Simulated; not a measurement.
## Run report: MgCu4Cl2O6, field-gradient calculation

MgCu4Cl2O6 (C2/m, 13 atoms in the cell), computed with DFT, PBE, plane waves, PAW, no spin polarisation.

The structure derives from a Materials Project entry. Figures and captions count atoms from 1; the log counts them from 0 in places.

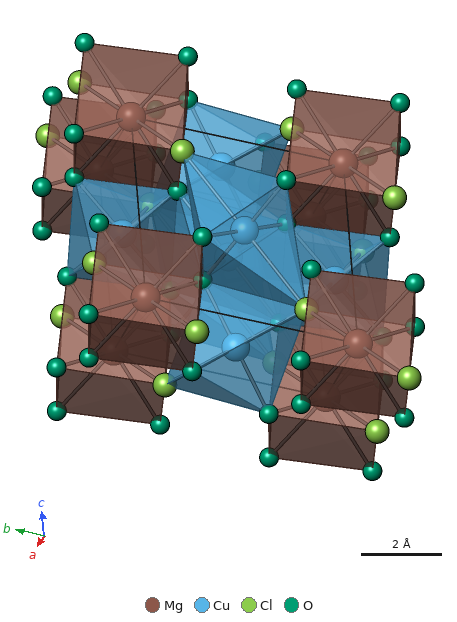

Fig. 1: The structure as given in the input (polyhedral view of the reduced cell, seen at an oblique angle; polyhedra are completed across the faces of the cell).

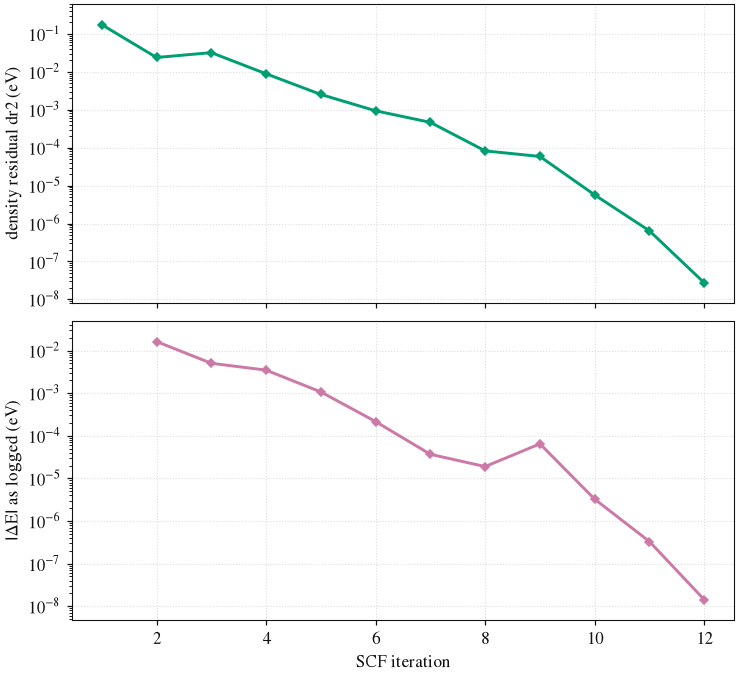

Fig. 2: Convergence of the self-consistent field: density residual dr2 and size of the energy change against the SCF iteration. The residual falls almost steadily, with no more than small rises.

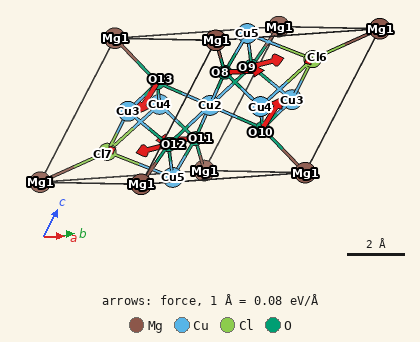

Fig. 3: Forces on the atoms as red arrows (ball-and-stick view of the reduced cell, seen at an oblique angle; atoms are numbered from 1 in the order of the input). The largest act on O9, O12 (0.12 eV/Å); O8, O10, O11, O13 (0.12 eV/Å). The geometry is not a stationary point of this energy.

The input and output of the run follow.

The input:
```yaml
crystal:
  lattice:
    - [5.082523721, -3.11098469, 0.0]
    - [5.082523721, 3.11098469, 0.0]
    - [-3.147550238, 0.0, 5.0311771773]
  atoms:
    - { symbol: Mg, position: [0.0, 0.0, 0.0] }
    - { symbol: Cu, position: [0.5, 0.5, 0.5] }
    - { symbol: Cu, position: [0.0, 0.5, 0.5] }
    - { symbol: Cu, position: [0.5, 0.5, 0.0] }
    - { symbol: Cu, position: [0.5, 0.0, 0.5] }
    - { symbol: Cl, position: [0.1980635, 0.1980635, 0.802109] }
    - { symbol: Cl, position: [0.8019365, 0.8019365, 0.197891] }
    - { symbol: O, position: [0.675445, 0.251654, 0.747218] }
    - { symbol: O, position: [0.250452, 0.250452, 0.322531] }
    - { symbol: O, position: [0.251654, 0.675445, 0.747218] }
    - { symbol: O, position: [0.324555, 0.748346, 0.252782] }
    - { symbol: O, position: [0.749548, 0.749548, 0.677469] }
    - { symbol: O, position: [0.748346, 0.324555, 0.252782] }
kpoints:
  mp_grid: { grid: [7, 7, 7] }
scf:
  occupations: { method: fermi_dirac, width: 0.05 }
  algorithm: density_mixing
hamiltonian:
  xc: pbe
  pseudopotentials: { kind: paw }
output:
  forces: true
  stress: true
  populations: true
  efg:
    quadrupole_moments_barn: { Mg: 0.1994, Cu: -0.22, Cl: -0.08112, O: -0.02558 }
    contact_densities: true
basis:
  ecutwfc: "700 eV"
```

Launch command:
```bash
dft run input.yaml --threads 1 --pin off --max-ram 3072MiB --backend cpu --events-out ev --progress --plain --runs-dir out
```

What the program printed:
```
Engine: dft, aarch64-unknown-linux-gnu
Pseudopotentials: kind: paw
Pseudopotential: Mg, paw, valence charge 10, recommended cutoff 420 eV (normal), Mg.paw
Pseudopotential: Cu, paw, valence charge 19, recommended cutoff 420 eV (normal), Cu.paw
Pseudopotential: Cl, paw, valence charge 7, recommended cutoff 420 eV (normal), Cl.paw
Pseudopotential: O, paw, valence charge 6, recommended cutoff 420 eV (normal), O.paw
Functional definition: PBE
  parameter kappa = 0.804
  parameter beta = 0.06672455060314922
  exchange = pbe_x(kappa = kappa, mu = beta*pi^2/3)
  correlation = pbe_c(beta = beta)
Crystal: 13 atoms, lattice volume = 159.102 Å³
Basis set: ecut = 700 eV, 6693 PW (Γ), exchange–correlation on 108×108×108 points (8 copies of the dense FFT grid, shifted against one another)
Bands: 82, of which v1, the nominal top of the filled ones, is band 68 counted from 1 (67 counted from 0)
Symmetry: 4 space group operations
Space group: C2/m (ITA 12), of the structure as read, at distance tolerance 5.4e-5 Å
k-points: 100 of 343
Non-local potential: Mg, projectors of the file, l = 0: 3, l = 1: 2, l = 2: 1
Non-local potential: Cu, projectors of the file, l = 0: 3, l = 1: 2, l = 2: 3, l = 3: 1
Non-local potential: Cl, projectors of the file, l = 0: 2, l = 1: 2, l = 2: 2
Non-local potential: O, projectors of the file, l = 0: 2, l = 1: 2, l = 2: 1
PAW form: soft (Blöchl's): semilocal exchange-correlation on the pseudo side does not see the compensation charge
PAW one-centre angular grid: Mg, 110 points (default); XC on 64 Gauss nodes
PAW one-centre angular grid: Cu, 590 points (default); XC on 64 Gauss nodes
PAW one-centre angular grid: Cl, 110 points (default); XC on 64 Gauss nodes
PAW one-centre angular grid: O, 110 points (default); XC on 64 Gauss nodes
Initial density: superposition of atomic densities (neutral atoms: chi_scale 0, normalization atom), corrected by the library's trained network
Initial wavefunctions: pseudopotential atomic-orbital guess
Functional: x = pbe(κ = 0.804, μ = 0.2195149727645171), c = pbe(β = 0.06672455060314922)
SCF iter   1: F=—  HF=-33982.305593 eV  |F-HF|=—  |Δ(HF+E_count)|=         —  Δρ=1.01e-2  dr2=1.75e-1  ethr=1.77e-3  ⟨swp⟩=5.9  Hψ=30914  notcnv=0  defer=36
preconditioner: auto → LDOS  [metal: Δε(μ)=0.002 eV  Ē_g=11.553 eV  σ=0.050 eV  W_gap=0.01  n_scr=58 (ndim 8)  ℏωp=28.8 eV  f_vac=0.063  D(μ)=9.25/eV (n_scr^D=94)  β→1.0]
SCF iter   2: F=—  HF=-33982.289302 eV  |F-HF|=—  |Δ(HF+E_count)|=   1.63e-2  Δρ=5.60e-3  dr2=2.39e-2  ethr=1.29e-4  ⟨swp⟩=2.5  Hψ=14317  notcnv=0  defer=264
SCF iter   3: F=—  HF=-33982.284268 eV  |F-HF|=—  |Δ(HF+E_count)|=   5.03e-3  Δρ=4.65e-3  dr2=3.21e-2  ethr=1.76e-5  ⟨swp⟩=2.0  Hψ=15788  notcnv=0  defer=264
SCF iter   4: F=—  HF=-33982.280791 eV  |F-HF|=—  |Δ(HF+E_count)|=   3.48e-3  Δρ=2.17e-3  dr2=8.88e-3  ethr=1.76e-5  ⟨swp⟩=2.0  Hψ=8233  notcnv=0  defer=264
SCF iter   5: F=—  HF=-33982.279716 eV  |F-HF|=—  |Δ(HF+E_count)|=   1.07e-3  Δρ=1.41e-3  dr2=2.53e-3  ethr=6.53e-6  ⟨swp⟩=1.0  Hψ=7936  notcnv=0  defer=264
SCF iter   6: F=—  HF=-33982.279500 eV  |F-HF|=—  |Δ(HF+E_count)|=   2.16e-4  Δρ=8.18e-4  dr2=9.38e-4  ethr=1.86e-6  ⟨swp⟩=1.0  Hψ=7936  notcnv=0  defer=264
SCF iter   7: F=—  HF=-33982.279463 eV  |F-HF|=—  |Δ(HF+E_count)|=   3.68e-5  Δρ=5.86e-4  dr2=4.65e-4  ethr=6.90e-7  ⟨swp⟩=1.0  Hψ=7936  notcnv=0  defer=264
SCF iter   8: F=—  HF=-33982.279444 eV  |F-HF|=—  |Δ(HF+E_count)|=   1.90e-5  Δρ=2.45e-4  dr2=8.23e-5  ethr=3.42e-7  ⟨swp⟩=1.0  Hψ=7936  notcnv=0  defer=264
SCF iter   9: F=—  HF=-33982.279380 eV  |F-HF|=—  |Δ(HF+E_count)|=   6.48e-5  Δρ=2.06e-4  dr2=5.86e-5  ethr=6.05e-8  ⟨swp⟩=1.0  Hψ=7954  notcnv=0  defer=264
SCF iter  10: F=—  HF=-33982.279376 eV  |F-HF|=—  |Δ(HF+E_count)|=   3.26e-6  Δρ=6.63e-5  dr2=5.67e-6  ethr=4.31e-8  ⟨swp⟩=1.0  Hψ=7936  notcnv=0  defer=264
SCF iter  11: F=—  HF=-33982.279376 eV  |F-HF|=—  |Δ(HF+E_count)|=   3.30e-7  Δρ=2.13e-5  dr2=6.41e-7  ethr=4.17e-9  ⟨swp⟩=1.3  Hψ=7993  notcnv=0  defer=264
SCF iter  12: F=-33982.279376 eV  HF=-33982.279376 eV  |F-HF|=1.16e-8  |Δ(HF+E_count)|=   1.43e-8  Δρ=4.22e-6  dr2=2.73e-8  ethr=7.35e-11  ⟨swp⟩=8.2  Hψ=32448  notcnv=0
SCF 1 converged in 12 iterations: F = -33982.279376 eV  dr2 = 2.73e-8
  greatest PAW one-centre occupation: 1.000 electrons in one spin orbital (limit 2), on the Cu atom at site 1 (counted from 0), in its partial waves of l = 0
SCF converged after 12 iterations
Free energy (F): -33982.279376 eV
Harris-Foulkes:  -33982.279376 eV  (|F-HF|=1.16e-8)
Internal energy: -33982.194602 eV  (E = F + TS)
E sigma→0 (E₀):  -33982.236989 eV
Entropy (-TS):   -0.084774 eV (-6.521 meV/atom)
Fermi energy:    7.724559 eV
--- Per-component energies (eV) ---
  E_band       = -2439.633174
  E_kinetic    = 2620.528606
  E_local      = -27035.204506  (includes V_loc(G=0)·N_el)
  E_nonlocal   = 1976.469319
  E_hartree    = 11640.547193
  E_xc         = -1038.099243
  E_vxc        = -1300.574946  (∫ρ·V_xc dr)
  E_paw        = -9177.319185  (= ΣΔE_a)
  E_vpaw       = -1981.951351  (= ΣTr[D̂ρ^β])
  E_aug_tail   = 0.001750  (compensation charges beyond the density's cutoff)
  E_ewald      = -12969.118534
  E_smearing   = -0.084774  (= −TS)
  E_closure    = -0.000000  (closes the sum)
  Σ components = -33982.279376   (vs F -33982.279376, Δ=0.00e0)
--- Forces (eV/Å), atoms counted from 1 ---
  atom   1  Mg     0.00000000     0.00000000     0.00000000
  atom   2  Cu     0.00000000     0.00000000     0.00000000
  atom   3  Cu     0.00000000     0.00000000    -0.00000000
  atom   4  Cu     0.00000000     0.00000000     0.00000000
  atom   5  Cu     0.00000000     0.00000000    -0.00000000
  atom   6  Cl     0.02780864     0.00000000    -0.00997387
  atom   7  Cl    -0.02780864     0.00000000     0.00997387
  atom   8  O     -0.09908447     0.05655250     0.01626415
  atom   9  O     -0.09436459     0.00000000     0.07763648
  atom  10  O     -0.09908447    -0.05655250     0.01626415
  atom  11  O      0.09908447    -0.05655250    -0.01626415
  atom  12  O      0.09436459     0.00000000    -0.07763648
  atom  13  O      0.09908447     0.05655250    -0.01626415
  max |Σ_I F_I| component: 1.39e-17 eV/Å
--- Stress (GPa, compression-positive) ---
        0.205296       0.000000      -0.134008
        0.000000      -0.366743       0.000000
       -0.134007       0.000000      -0.345992
  P = ⅓ Tr σ = -0.1691 GPa (-1.691 kbar)
--- PAW observables at the nuclei: V_zz in 10²¹ V/m², potentials from the cell's mean, atoms counted from 1 ---
  atom   1  Mg V_zz =    +1.221234   η = 0.0918   by run symmetry: allowed   C_q = +5.8881 MHz
            electrostatic potential = -1102.532664 V   contact ρ = 7795.636587 e/Å³
  atom   2  Cu V_zz =    -0.880425   η = 0.0819   by run symmetry: allowed   C_q = +4.6835 MHz
            electrostatic potential = -3753.493083 V   contact ρ = 147542.293167 e/Å³
  atom   3  Cu V_zz =   -11.553471   η = 0.0149   by run symmetry: allowed   C_q = +61.4596 MHz
            electrostatic potential = -3752.539368 V   contact ρ = 147560.315290 e/Å³
  atom   4  Cu V_zz =   -11.843704   η = 0.0233   by run symmetry: allowed   C_q = +63.0035 MHz
            electrostatic potential = -3752.551239 V   contact ρ = 147560.354209 e/Å³
  atom   5  Cu V_zz =   -11.553471   η = 0.0149   by run symmetry: allowed   C_q = +61.4596 MHz
            electrostatic potential = -3752.539368 V   contact ρ = 147560.315290 e/Å³
  atom   6  Cl V_zz =    +8.198146   η = 0.0219   by run symmetry: allowed   C_q = -16.0804 MHz
            electrostatic potential = -1777.695217 V   contact ρ = 24098.320437 e/Å³
  atom   7  Cl V_zz =    +8.198146   η = 0.0219   by run symmetry: allowed   C_q = -16.0804 MHz
            electrostatic potential = -1777.695217 V   contact ρ = 24098.320437 e/Å³
  atom   8  O  V_zz =    +5.208678   η = 0.9948   by run symmetry: allowed   C_q = -3.2217 MHz
            electrostatic potential = -621.904430 V   contact ρ = 2160.192319 e/Å³
  atom   9  O  V_zz =    -5.448538   η = 0.9612   by run symmetry: allowed   C_q = +3.3700 MHz
            electrostatic potential = -621.940031 V   contact ρ = 2160.233531 e/Å³
  atom  10  O  V_zz =    +5.208678   η = 0.9948   by run symmetry: allowed   C_q = -3.2217 MHz
            electrostatic potential = -621.904430 V   contact ρ = 2160.192319 e/Å³
  atom  11  O  V_zz =    +5.208678   η = 0.9948   by run symmetry: allowed   C_q = -3.2217 MHz
            electrostatic potential = -621.904430 V   contact ρ = 2160.192319 e/Å³
  atom  12  O  V_zz =    -5.448538   η = 0.9612   by run symmetry: allowed   C_q = +3.3700 MHz
            electrostatic potential = -621.940031 V   contact ρ = 2160.233531 e/Å³
  atom  13  O  V_zz =    +5.208678   η = 0.9948   by run symmetry: allowed   C_q = -3.2217 MHz
            electrostatic potential = -621.904430 V   contact ρ = 2160.192319 e/Å³
--- Band table (eV; the first three rows and the last of 100) ---
  k-point 0: bands = ["-105.4718", "-105.4716", "-105.4605", "-104.2884", "-66.4739", "-63.1019", "-63.0976", "-63.0934", "-63.0887", "-63.0877", "-63.0836", "-62.2389", "-62.2375", "-62.2167", "-61.7339", "-61.6407", "-61.5997", "-33.2470", "-33.2224", "-33.2196", "-11.1407", "-9.9850", "-9.8908", "-9.8753", "-9.8713", "-9.8551", "-6.0733", "-5.8901", "0.8987", "1.4558", "1.4602", "2.0709", "2.1436", "2.6851", "2.7751", "2.7789", "2.9734", "2.9829", "3.6001", "3.6117", "4.3575", "4.3663", "4.4924", "4.5200", "4.8569", "4.9694", "4.9697", "5.0179", "5.0208", "5.1101", "5.2374", "5.2764", "5.2885", "5.4333", "5.4394", "5.6984", "5.7168", "5.8230", "5.9870", "6.0924", "6.1041", "6.8762", "7.0525", "7.0701", "7.4265", "7.4341", "7.8536", "7.8677", "8.0110", "8.5069", "8.5080", "9.1635", "12.0345", "15.5705", "15.5787", "15.6238", "15.8834", "16.3897", "16.3917", "16.4105", "17.1280", "17.1670"]
  k-point 1: bands = ["-105.4718", "-105.4716", "-105.4605", "-104.2884", "-66.4739", "-63.1019", "-63.0975", "-63.0933", "-63.0886", "-63.0879", "-63.0837", "-62.2389", "-62.2375", "-62.2168", "-61.7339", "-61.6407", "-61.5997", "-33.2470", "-33.2224", "-33.2196", "-11.0992", "-10.0881", "-9.9541", "-9.9013", "-9.8074", "-9.7758", "-6.0710", "-5.9065", "0.9902", "1.5136", "1.5631", "2.0884", "2.1471", "2.6443", "2.7044", "2.8289", "3.0003", "3.0117", "3.5477", "3.6381", "4.0936", "4.2432", "4.4537", "4.5450", "4.7504", "4.7786", "4.9934", "5.0622", "5.1196", "5.2460", "5.2667", "5.3311", "5.3484", "5.4618", "5.4734", "5.6628", "5.8082", "5.8891", "6.0244", "6.1113", "6.1265", "6.7378", "6.9175", "6.9270", "7.4782", "7.5454", "7.7922", "7.8430", "7.9561", "8.4818", "8.4837", "9.0893", "12.3102", "15.3324", "15.6196", "15.7142", "16.0051", "16.2417", "16.5943", "16.6632", "16.9991", "17.1980"]
  k-point 2: bands = ["-105.4718", "-105.4716", "-105.4605", "-104.2884", "-66.4739", "-63.1018", "-63.0975", "-63.0930", "-63.0883", "-63.0883", "-63.0840", "-62.2389", "-62.2375", "-62.2168", "-61.7339", "-61.6407", "-61.5997", "-33.2470", "-33.2224", "-33.2196", "-10.9832", "-10.2791", "-10.0114", "-9.9131", "-9.7486", "-9.7081", "-6.0632", "-5.9449", "1.2261", "1.6373", "1.8566", "2.1379", "2.1642", "2.5947", "2.5997", "2.7894", "3.0344", "3.1250", "3.3752", "3.4961", "3.9096", "3.9982", "4.4603", "4.4666", "4.6129", "4.6649", "4.8840", "5.0932", "5.1195", "5.2372", "5.3204", "5.4181", "5.5107", "5.5537", "5.7010", "5.7094", "5.9086", "6.0146", "6.0791", "6.1399", "6.2263", "6.3974", "6.7192", "6.8193", "7.3914", "7.5921", "7.6820", "7.7638", "7.9222", "8.4220", "8.4634", "8.9232", "12.9694", "14.9747", "15.8603", "15.8855", "15.9679", "16.3076", "16.7390", "17.0759", "17.1493", "17.2855"]
  k-point 99: bands = ["-105.4718", "-105.4716", "-105.4605", "-104.2884", "-66.4739", "-63.1017", "-63.0977", "-63.0933", "-63.0886", "-63.0878", "-63.0836", "-62.2388", "-62.2376", "-62.2168", "-61.7339", "-61.6408", "-61.5997", "-33.2470", "-33.2224", "-33.2196", "-10.9472", "-10.2075", "-9.9553", "-9.9469", "-9.7936", "-9.7920", "-6.1514", "-5.9790", "1.3859", "1.6902", "1.7363", "2.0605", "2.7101", "2.7281", "2.8721", "3.0303", "3.1205", "3.1686", "3.6909", "3.8170", "3.8398", "4.0584", "4.1737", "4.2951", "4.3400", "4.5348", "4.5772", "4.9900", "5.0214", "5.2003", "5.2374", "5.4838", "5.6900", "5.6933", "5.7664", "5.8843", "5.9783", "6.0459", "6.1668", "6.2085", "6.2905", "6.3318", "6.3541", "6.4841", "7.0684", "7.1576", "7.1824", "7.3825", "7.4164", "8.3779", "8.4686", "9.0301", "14.5600", "14.8546", "15.9366", "16.0933", "16.9333", "17.0359", "17.0958", "17.2264", "17.8453", "18.1373"]
--- Löwdin populations: 13 sites ---
  site symbol       q [e]
     0     Mg      8.4274
     1     Cu     17.8457
     2     Cu     17.7539
     3     Cu     17.7566
     4     Cu     17.7539
     5     Cl      7.4271
     6     Cl      7.4271
     7      O      6.8182
     8      O      6.8196
     9      O      6.8182
    10      O      6.8182
    11      O      6.8196
    12      O      6.8182
  spilling = 0.005120 (of n_electrons = 136.000000)
```

File populations.tsv:
```
# site	symbol	l	j	q
# orbitals = lowdin
# n_electrons = 136.000000
# spilling = 0.005120
0	Mg	0_2S	-	1.998217
0	Mg	0_3S	-	0.429344
0	Mg	1_2P	-	5.999878
1	Cu	0_3S	-	1.998124
1	Cu	0_4S	-	0.505273
1	Cu	1_3P	-	5.998935
1	Cu	2_3D	-	9.343402
2	Cu	0_3S	-	1.997015
2	Cu	0_4S	-	0.557819
2	Cu	1_3P	-	5.998571
2	Cu	2_3D	-	9.200520
3	Cu	0_3S	-	1.997010
3	Cu	0_4S	-	0.558056
3	Cu	1_3P	-	5.998574
3	Cu	2_3D	-	9.202986
4	Cu	0_3S	-	1.997015
4	Cu	0_4S	-	0.557819
4	Cu	1_3P	-	5.998571
4	Cu	2_3D	-	9.200520
5	Cl	0_3S	-	1.952745
5	Cl	1_3P	-	5.474321
6	Cl	0_3S	-	1.952745
6	Cl	1_3P	-	5.474321
7	O	0_2S	-	1.872344
7	O	1_2P	-	4.945848
8	O	0_2S	-	1.873510
8	O	1_2P	-	4.946051
9	O	0_2S	-	1.872344
9	O	1_2P	-	4.945848
10	O	0_2S	-	1.872344
10	O	1_2P	-	4.945848
11	O	0_2S	-	1.873510
11	O	1_2P	-	4.946051
12	O	0_2S	-	1.872344
12	O	1_2P	-	4.945848
```

Summary:

- outcome: converged
- space group (tolerance 0.01 Å): C2/m (12)
- electrons treated: 136
- free energy: −33982.2794 eV
- Fermi energy: 7.725 eV
- pressure: −0.17 GPa
- field gradient V_zz (10²¹ V/m²): Mg 1.22, Cu −0.88, Cu −11.55, Cu −11.84, Cu −11.55, Cl 8.20, Cl 8.20, O 5.21 (the first 8 of 13 sites)
- largest force (length of the vector): 0.122 eV/Å
- hardware: 1 thread of Arm Neoverse N1, 24 GiB of memory available, shared host
- wall time: 7 min
- peak memory: 1.8 GiB

Settings chosen away from the usual ones: basis.ecutwfc = "700 eV", scf.algorithm = "density_mixing". The run has no spin polarisation, so a magnetic state may lie lower.
